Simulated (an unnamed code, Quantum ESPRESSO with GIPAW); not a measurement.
# LiH2N: telling polymorphs apart by 7Li NMR

All values are calculated: GIPAW with PBEsol, plane-wave PAW files from pslibrary 1.0.0 recipes, without spin-orbit coupling (Quantum ESPRESSO with GIPAW, a patched development version); field gradients by the unnamed code, PAW set soft_2. Reference lines, from the same functional and files: 7Li: δ = (87.45 − σ), zero at aqueous Li+, fitted to 8 measured values, from Li2CO3, Li2O, Li2S, Li2Si2O5, LiBr, LiCl, LiF and LiPF6, with a scatter of 0.96 ppm r.m.s., with σ taken with the shape term of a sphere. Kinds of site that fitted badly were split off after the misses were seen, so the scatter is that of the points kept. Spans are on the shift scale, from tensors without the shape term.

Some cells are computed entries of the Materials Project and may be hypothetical forms.

2 structures of LiH2N from crystal databases, some of which may be hypothetical or stable only far from ambient conditions:

```tsv
form	space group	atoms in the primitive cell	its edges (Å)	geometry	Li sites
A	P-42_1m	8	3.55, 3.55, 4.75	atoms relaxed	LiN4 (2 atoms)
B	Cc	8	3.99, 3.99, 5.64	atoms relaxed	LiN3 (2 atoms)
```

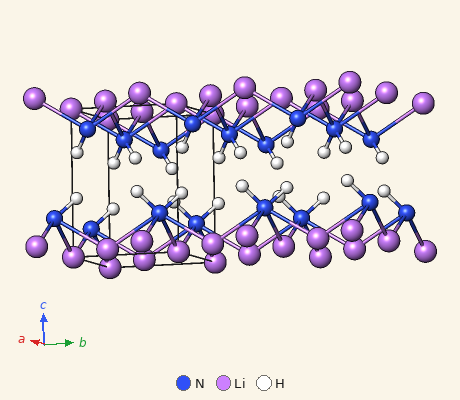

Form A (nitrogen blue, lithium purple, hydrogen white). 2×3×1 cells are drawn. Some periodic images of atoms are drawn too.

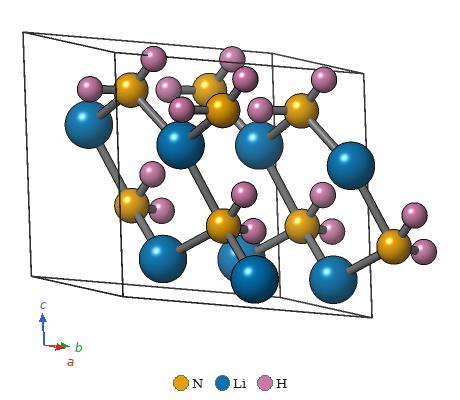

Form B (nitrogen orange, lithium blue, hydrogen pink). 2×1×1 conventional cells are drawn.

One of them gives these 7Li lines:

```tsv
δ_iso (ppm)	relative area	span (ppm)	|C_Q| (MHz)	η_Q
1.83	1	16.64	0.39	0.41
```

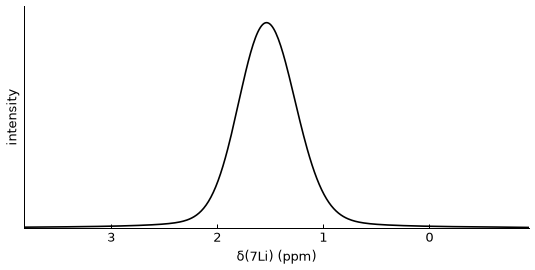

Simulated spectrum: 7Li fast MAS, 7.05 T (116.7 MHz), central transition to second order, lines broadened by 0.5 ppm; rigid lattice, with dipolar and J couplings and satellite transitions left out. Most prominent maxima (ppm: height): 1.54: 1.00.

Q: Which of the structures gives this set of lines?

Form B (Cc). The calculated lines of all forms:

```tsv
form	δ_iso (ppm)	relative area	span (ppm)	|C_Q| (MHz)	η_Q
A	1.25	1	0.47	0.07	0.00
B	1.83	1	16.64	0.39	0.41
```

What tells it apart: from A, the quadrupolar coupling (0.39 against 0.07 MHz, means over sites by area).

Measured cost of this study's runs, whether or not they are used above (PBEsol, LiH2N, 8 atoms), on shared hosts:

| program | run | k-mesh | cutoff | hardware | wall time |
| --- | --- | --- | --- | --- | --- |
| unnamed code | SCF and fields at the nuclei | 6×6×4 | 420 eV | 4 threads of Arm Neoverse V1 | 1.7 s |
| unnamed code | SCF and fields at the nuclei | 5×5×4 | 420 eV | 4 threads of Arm Neoverse V2 | 0.64 s |

Each time is that of one step. Some steps read the files of earlier runs, which need not all be listed here.

[Logs are printed without paths, hosts, clocks, repeated set-up lines and the standing remarks that a program may print on its own settings, such as how far it seeks lower states.]

[Hosts, paths, dates, database ids (printed as entryN), source tags and the programs' standing remarks are cut or masked in the printed files.]

[This study's Quantum ESPRESSO runs used a patched development version (8.0dev).]
